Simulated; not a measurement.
## Single-point calculation, with input and output: LaAlNi

- system: LaAlNi (18 atoms in the cell)
- method: DFT, PBEsol, plane waves, PAW, no spin polarisation

The structure derives from a Materials Project entry. Figures and captions count atoms from 1; the log counts them from 0 in places.

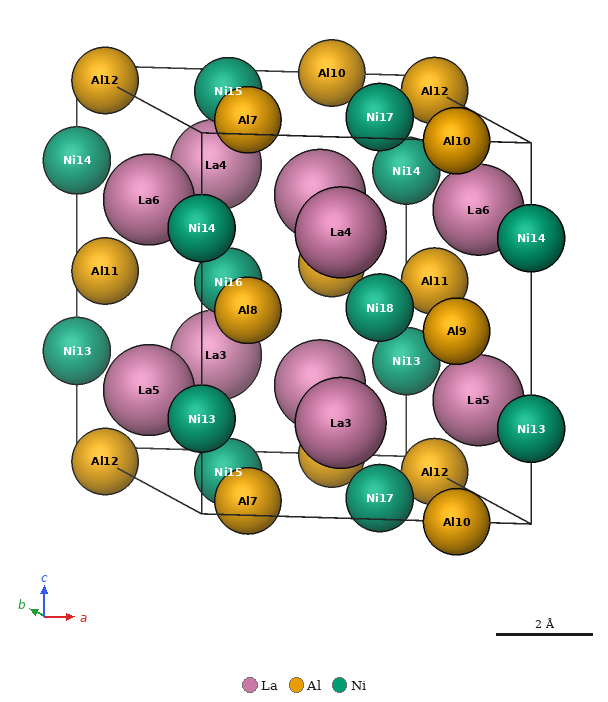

**Figure 1.** The structure (spheres-only view of the cell of the calculation, seen slightly off an axis; atoms are numbered from 1 in the order of the input). An atom can appear more than once, as a periodic image.

**Input file**
```yaml
crystal:
  lattice:
    - [0.0, 6.0587493806, 3.4980205858]
    - [0.0, -6.0587493806, 3.4980205858]
    - [8.2119265876, 0.0, 0.0]
  atoms:
    - { symbol: La, position: [0.5780720302, 0.5780720302, 0.25] }
    - { symbol: La, position: [0.5780720302, 0.5780720302, 0.75] }
    - { symbol: La, position: [0.4219059654, 0.9999889978, 0.25] }
    - { symbol: La, position: [0.4219059654, 0.9999889978, 0.75] }
    - { symbol: La, position: [0.9999889978, 0.4219059654, 0.25] }
    - { symbol: La, position: [0.9999889978, 0.4219059654, 0.75] }
    - { symbol: Al, position: [0.2261386158, 0.2261386158, 0.0] }
    - { symbol: Al, position: [0.2261386158, 0.2261386158, 0.5] }
    - { symbol: Al, position: [0.7738393797, 0.9999889978, 0.5] }
    - { symbol: Al, position: [0.7738393797, 0.9999889978, 0.0] }
    - { symbol: Al, position: [0.9999889978, 0.7738393797, 0.5] }
    - { symbol: Al, position: [0.9999889978, 0.7738393797, 0.0] }
    - { symbol: Ni, position: [0.9999889978, 0.9999889978, 0.25] }
    - { symbol: Ni, position: [0.9999889978, 0.9999889978, 0.75] }
    - { symbol: Ni, position: [0.3333223311, 0.6666556644, 0.0] }
    - { symbol: Ni, position: [0.3333223311, 0.6666556644, 0.5] }
    - { symbol: Ni, position: [0.6666556644, 0.3333223311, 0.0] }
    - { symbol: Ni, position: [0.6666556644, 0.3333223311, 0.5] }
basis:
  ecutwfc: "400 eV"
kpoints:
  mp_grid: { grid: [6, 6, 4] }
hamiltonian:
  xc: pbesol
scf:
  occupations: { method: gaussian, width: 0.05 }
output:
  forces: true
  eigenvalues: true
  stress: true
accuracy: medium
```

Machine: 8 threads of Arm Neoverse V1, 24 GiB of memory available, shared host.

Command:
```bash
dft run input.yaml --threads 8 --pin off --max-ram 14336MiB --backend cpu --events-out ev --progress --plain --runs-dir out
```

**Output**
```
Warning: basis.ecutwfc = 400 eV is below the records' recommended 420 eV, and the density's cutoff is lower with it unless basis.ecutrho_ratio is high enough to keep the records' density cutoff: compare with a run at a higher cutoff
Engine: dft, aarch64-unknown-linux-gnu
Pseudopotentials: kind: paw
Pseudopotential: La, paw, valence charge 11, recommended cutoff 420 eV (normal), La.paw
Pseudopotential: Al, paw, valence charge 3, recommended cutoff 420 eV (normal), Al.paw
Pseudopotential: Ni, paw, valence charge 18, recommended cutoff 420 eV (normal), Ni.paw
Functional definition: PBEsol
  exchange = pbesol_x
  correlation = pbesol_c
Crystal: 18 atoms, lattice volume = 348.081 Å³
Basis set: ecut = 400 eV, 6375 PW (Γ), exchange–correlation on 96×96×108 points (8 copies of the dense FFT grid, shifted against one another)
Bands: 116, of which v1, the nominal top of the filled ones, is band 96 counted from 1 (95 counted from 0)
Symmetry: 24 space group operations
Space group: P-62m (ITA 189), of the structure as read, at distance tolerance 7.0e-5 Å
k-points: 21 of 144 (time reversal used)
Non-local potential: La, projectors of the file, l = 0: 3, l = 1: 2, l = 2: 2, l = 3: 3
Non-local potential: Al, projectors of the file, l = 0: 2, l = 1: 2, l = 2: 1
Non-local potential: Ni, projectors of the file, l = 0: 3, l = 1: 2, l = 2: 3, l = 3: 1
PAW form: soft (Blöchl's): semilocal exchange-correlation on the pseudo side does not see the compensation charge
PAW frozen core: La, regenerated for the run's functional, and the local potential with it (the file was generated under x = pbe(κ = 0.804, μ = 0.2195149727645171), c = pbe(β = 0.06672455060314922))
PAW frozen core: Al, regenerated for the run's functional, and the local potential with it (the file was generated under x = pbe(κ = 0.804, μ = 0.2195149727645171), c = pbe(β = 0.06672455060314922))
PAW frozen core: Ni, regenerated for the run's functional, and the local potential with it (the file was generated under x = pbe(κ = 0.804, μ = 0.2195149727645171), c = pbe(β = 0.06672455060314922))
PAW one-centre angular grid: La, 590 points (default); XC on 64 Gauss nodes
PAW one-centre angular grid: Al, 110 points (default); XC on 64 Gauss nodes
PAW one-centre angular grid: Ni, 590 points (default); XC on 64 Gauss nodes
Initial density: superposition of atomic densities (neutral atoms: chi_scale 0, normalization atom), corrected by the library's trained network
Initial wavefunctions: pseudopotential atomic-orbital guess
Functional: x = pbesol(κ = 0.804, μ = 0.12345679012345678), c = pbesol(β = 0.046)
SCF iter   1: F=—  HF=-74953.796005 eV  |F-HF|=—  |Δ(HF+E_count)|=         —  Δρ=1.13e-2  dr2=2.81e-1  ethr=1.77e-3  ⟨swp⟩=7.4  Hψ=10801  notcnv=0  defer=19
preconditioner: auto → Kerker (q_TF=auto, 2.471 Å⁻¹)  [metal: Δε(μ)=0.006 eV  Ē_g=7.484 eV  σ=0.050 eV  W_gap=0.06  n_scr=84 (ndim 8)  ℏωp=22.9 eV  f_vac=0.000  D(μ)=15.93/eV (n_scr^D=144)]
SCF iter   2: F=—  HF=-74953.767346 eV  |F-HF|=—  |Δ(HF+E_count)|=   2.87e-2  Δρ=2.29e-3  dr2=1.29e-2  ethr=1.46e-4  ⟨swp⟩=2.0  Hψ=5002  notcnv=0  defer=247
SCF iter   3: F=—  HF=-74953.765964 eV  |F-HF|=—  |Δ(HF+E_count)|=   1.38e-3  Δρ=7.74e-4  dr2=2.41e-3  ethr=6.71e-6  ⟨swp⟩=1.5  Hψ=2374  notcnv=0  defer=247
SCF iter   4: F=—  HF=-74953.765612 eV  |F-HF|=—  |Δ(HF+E_count)|=   3.51e-4  Δρ=2.43e-4  dr2=1.47e-4  ethr=1.26e-6  ⟨swp⟩=2.1  Hψ=4039  notcnv=0  defer=247
SCF iter   5: F=—  HF=-74953.765600 eV  |F-HF|=—  |Δ(HF+E_count)|=   1.20e-5  Δρ=1.33e-4  dr2=4.86e-5  ethr=7.67e-8  ⟨swp⟩=2.0  Hψ=3328  notcnv=0  defer=247
SCF iter   6: F=—  HF=-74953.765210 eV  |F-HF|=—  |Δ(HF+E_count)|=   3.90e-4  Δρ=3.16e-5  dr2=2.45e-6  ethr=2.53e-8  ⟨swp⟩=2.0  Hψ=3051  notcnv=0  defer=247
SCF iter   7: F=—  HF=-74953.765210 eV  |F-HF|=—  |Δ(HF+E_count)|=   1.53e-7  Δρ=8.63e-6  dr2=2.45e-7  ethr=1.28e-9  ⟨swp⟩=2.0  Hψ=4058  notcnv=0  defer=247
SCF iter   8: F=-74953.765210 eV  HF=-74953.765210 eV  |F-HF|=8.51e-9  |Δ(HF+E_count)|=   2.63e-8  Δρ=1.76e-6  dr2=1.16e-8  ethr=5.21e-11  ⟨swp⟩=13.9  Hψ=11609  notcnv=0
SCF 1 converged in 8 iterations: F = -74953.765210 eV  dr2 = 1.16e-8
  greatest PAW one-centre occupation: 1.001 electrons in one spin orbital (limit 2), on the Ni atom at site 17 (counted from 0), in its partial waves of l = 1
SCF converged after 8 iterations
Free energy (F): -74953.765210 eV
Harris-Foulkes:  -74953.765210 eV  (|F-HF|=8.51e-9)
Internal energy: -74953.745401 eV  (E = F + TS)
E sigma→0 (E₀):  -74953.755306 eV
Entropy (-TS):   -0.019809 eV (-1.101 meV/atom)
Fermi energy:    12.463765 eV
--- Per-component energies (eV) ---
  E_band       = -2295.607586
  E_kinetic    = 3016.962271
  E_local      = -31594.338710  (includes V_loc(G=0)·N_el)
  E_nonlocal   = 4479.419464
  E_hartree    = 13555.614377
  E_xc         = -1579.326220
  E_vxc        = -1722.254889  (∫ρ·V_xc dr)
  E_paw        = -44289.424470  (= ΣΔE_a)
  E_vpaw       = -3586.616864  (= ΣTr[D̂ρ^β])
  E_aug_tail   = 0.004480  (compensation charges beyond the density's cutoff)
  E_ewald      = -18544.972217
  E_core_change = 2.315624  (= ΣΔE_core)
  E_smearing   = -0.019809  (= −TS)
  E_closure    = -0.000000  (closes the sum)
  Σ components = -74953.765210   (vs F -74953.765210, Δ=0.00e0)
--- Forces (eV/Å), atoms counted from 1 ---
  atom   1  La     0.00000000    -0.00000000    -0.00337723
  atom   2  La     0.00000000    -0.00000000    -0.00337723
  atom   3  La    -0.00000000     0.00292477     0.00168862
  atom   4  La    -0.00000000     0.00292477     0.00168862
  atom   5  La    -0.00000000    -0.00292477     0.00168862
  atom   6  La    -0.00000000    -0.00292477     0.00168862
  atom   7  Al     0.00000000     0.00000000    -0.00500714
  atom   8  Al     0.00000000     0.00000000    -0.00500714
  atom   9  Al     0.00000000     0.00433631     0.00250357
  atom  10  Al     0.00000000     0.00433631     0.00250357
  atom  11  Al    -0.00000000    -0.00433631     0.00250357
  atom  12  Al    -0.00000000    -0.00433631     0.00250357
  atom  13  Ni     0.00000000    -0.00000000     0.00000000
  atom  14  Ni     0.00000000    -0.00000000     0.00000000
  atom  15  Ni     0.00000000     0.00000000     0.00000000
  atom  16  Ni     0.00000000     0.00000000     0.00000000
  atom  17  Ni     0.00000000    -0.00000000     0.00000000
  atom  18  Ni     0.00000000    -0.00000000     0.00000000
  max |Σ_I F_I| component: 1.36e-16 eV/Å
--- Stress (GPa, compression-positive) ---
       -0.021644       0.000000       0.000000
        0.000000       0.037104       0.000000
        0.000000       0.000000       0.037104
  P = ⅓ Tr σ = 0.0175 GPa (0.175 kbar)
--- Band table (eV; the first three rows and the last of 21) ---
  k-point 0: bands = ["-90.3280", "-90.3280", "-90.2508", "-90.2508", "-90.2508", "-90.2508", "-50.9509", "-50.9508", "-50.9214", "-50.9213", "-50.9212", "-50.9212", "-50.8275", "-50.8275", "-50.8275", "-50.8275", "-50.7459", "-50.7459", "-50.7459", "-50.7459", "-50.7458", "-50.7458", "-50.7457", "-50.7457", "-19.5972", "-19.5662", "-19.4353", "-19.4353", "-19.4115", "-19.4115", "-4.2669", "-4.1501", "-3.8320", "-3.7793", "-3.7793", "-3.7029", "-3.7029", "-3.4804", "-3.4804", "-3.2795", "-3.1560", "-3.0946", "-3.0826", "-3.0826", "-2.8819", "-2.8819", "-2.8505", "-2.8505", "4.4967", "6.1904", "7.5715", "7.5715", "8.0427", "8.1343", "8.4438", "8.4438", "8.6386", "9.4597", "9.7866", "9.8091", "9.8091", "9.9212", "9.9212", "10.0742", "10.0742", "10.1282", "10.3547", "10.3547", "10.4798", "10.4950", "10.4950", "10.5019", "10.5019", "10.5076", "10.5076", "10.5759", "10.5759", "10.6205", "10.7548", "10.7644", "10.8157", "10.8157", "10.8325", "10.8325", "11.0534", "11.0534", "11.0929", "11.1923", "11.1923", "11.2848", "11.2958", "11.2958", "12.4239", "12.5094", "12.5258", "12.5258", "12.5943", "12.5943", "13.2118", "13.2978", "13.2978", "13.8842", "13.8842", "13.9460", "14.1328", "14.1328", "14.3455", "14.3783", "14.3943", "14.3943", "14.5593", "14.5593", "14.6933", "14.6933", "14.7543", "14.7796"]
  k-point 1: bands = ["-90.3280", "-90.3280", "-90.2508", "-90.2508", "-90.2508", "-90.2508", "-50.9509", "-50.9508", "-50.9213", "-50.9213", "-50.9212", "-50.9212", "-50.8275", "-50.8275", "-50.8275", "-50.8275", "-50.7459", "-50.7459", "-50.7459", "-50.7459", "-50.7458", "-50.7458", "-50.7457", "-50.7457", "-19.5927", "-19.5708", "-19.4318", "-19.4318", "-19.4150", "-19.4150", "-4.2502", "-4.1676", "-3.7683", "-3.7683", "-3.7573", "-3.7143", "-3.7143", "-3.4250", "-3.4250", "-3.3674", "-3.1470", "-3.1439", "-3.1439", "-3.1036", "-2.8773", "-2.8773", "-2.8552", "-2.8552", "4.6739", "5.7869", "7.6845", "7.6845", "8.3017", "8.3017", "8.3214", "8.5646", "8.8593", "9.4798", "9.5385", "9.7159", "9.7159", "9.9663", "9.9663", "10.0787", "10.2020", "10.2020", "10.2979", "10.3857", "10.3857", "10.4163", "10.4715", "10.4715", "10.5445", "10.5445", "10.5669", "10.5776", "10.5776", "10.5988", "10.5988", "10.7080", "10.7133", "10.7742", "10.7742", "10.8120", "10.8120", "11.1246", "11.1246", "11.2640", "11.2640", "11.3498", "11.3498", "11.7331", "11.7666", "12.2265", "12.2265", "12.5196", "12.5196", "13.0116", "13.0116", "13.3067", "13.3094", "13.9322", "13.9325", "13.9325", "14.1473", "14.1473", "14.3446", "14.4403", "14.4403", "14.4581", "14.5671", "14.5671", "14.6647", "14.7288", "14.7740", "14.8010"]
  k-point 2: bands = ["-90.3280", "-90.3280", "-90.2508", "-90.2508", "-90.2508", "-90.2508", "-50.9508", "-50.9508", "-50.9213", "-50.9213", "-50.9212", "-50.9212", "-50.8275", "-50.8275", "-50.8275", "-50.8275", "-50.7459", "-50.7459", "-50.7459", "-50.7459", "-50.7458", "-50.7458", "-50.7458", "-50.7458", "-19.5818", "-19.5818", "-19.4234", "-19.4234", "-19.4234", "-19.4234", "-4.2093", "-4.2093", "-3.7414", "-3.7414", "-3.7414", "-3.7414", "-3.5688", "-3.5688", "-3.2873", "-3.2873", "-3.2873", "-3.2873", "-3.1254", "-3.1254", "-2.8663", "-2.8663", "-2.8663", "-2.8663", "5.1509", "5.1509", "7.9769", "7.9769", "7.9769", "7.9769", "8.8038", "8.8038", "9.4723", "9.4723", "9.4943", "9.4943", "9.7952", "9.7952", "9.7952", "9.7952", "9.9740", "9.9740", "10.4019", "10.4019", "10.4019", "10.4019", "10.5178", "10.5178", "10.5178", "10.5178", "10.6067", "10.6067", "10.6067", "10.6067", "10.6184", "10.6184", "10.8014", "10.8014", "10.8014", "10.8014", "10.9443", "10.9443", "11.3500", "11.3500", "11.3500", "11.3500", "11.5445", "11.5445", "11.5445", "11.5445", "12.6350", "12.6350", "12.6364", "12.6364", "12.6364", "12.6364", "14.0567", "14.0567", "14.0567", "14.0567", "14.1802", "14.1802", "14.2944", "14.2944", "14.5183", "14.5183", "14.5183", "14.5183", "14.5566", "14.5566", "14.9565", "14.9565"]
  k-point 20: bands = ["-90.3280", "-90.3280", "-90.2508", "-90.2508", "-90.2508", "-90.2508", "-50.9508", "-50.9508", "-50.9213", "-50.9213", "-50.9213", "-50.9213", "-50.8275", "-50.8275", "-50.8275", "-50.8275", "-50.7459", "-50.7459", "-50.7458", "-50.7458", "-50.7458", "-50.7458", "-50.7457", "-50.7457", "-19.5029", "-19.5029", "-19.5029", "-19.5029", "-19.4251", "-19.4251", "-3.8365", "-3.8365", "-3.8365", "-3.8365", "-3.6031", "-3.6031", "-3.4250", "-3.4250", "-3.4250", "-3.4250", "-3.2962", "-3.2962", "-3.1490", "-3.1490", "-3.1490", "-3.1490", "-3.0789", "-3.0789", "5.4624", "5.4624", "7.6150", "7.6150", "7.6150", "7.6150", "9.4375", "9.4375", "9.4854", "9.4854", "9.4854", "9.4854", "9.9145", "9.9145", "9.9145", "9.9145", "10.2421", "10.2421", "10.4103", "10.4103", "10.4679", "10.4679", "10.4679", "10.4679", "10.5893", "10.5893", "10.6465", "10.6465", "10.6465", "10.6465", "10.7447", "10.7447", "10.7952", "10.7952", "10.7952", "10.7952", "10.8699", "10.8699", "11.0765", "11.0765", "11.0765", "11.0765", "11.7898", "11.7898", "12.0246", "12.0246", "12.0246", "12.0246", "12.8117", "12.8117", "12.9998", "12.9998", "12.9998", "12.9998", "13.8591", "13.8591", "13.8591", "13.8591", "14.3411", "14.3411", "14.5496", "14.5496", "14.6075", "14.6075", "14.6075", "14.6075", "14.6155", "14.6155"]
```

**Results in brief**

| quantity | value |
| --- | --- |
| outcome | converged |
| space group (tolerance 0.01 Å) | P-62m (189) |
| electrons treated | 192 |
| free energy | −74953.7652 eV |
| Fermi energy | 12.464 eV |
| gap on the k-point mesh | none (metallic) |
| pressure | 0.02 GPa |
| largest force (length of the vector) | 0.005 eV/Å |
| wall time | 13 s (CPU time 1.7 min) |
| peak memory | 2 GiB |

Settings chosen away from the usual ones: basis.ecutwfc set to 400 eV (from 420); accuracy set to medium. These settings are looser than, or depart from, a standard set-up, so the numbers are not reference values for this system. Warnings of the run: the cutoff is below the recommended one. The run has no spin polarisation, so a magnetic state may lie lower.
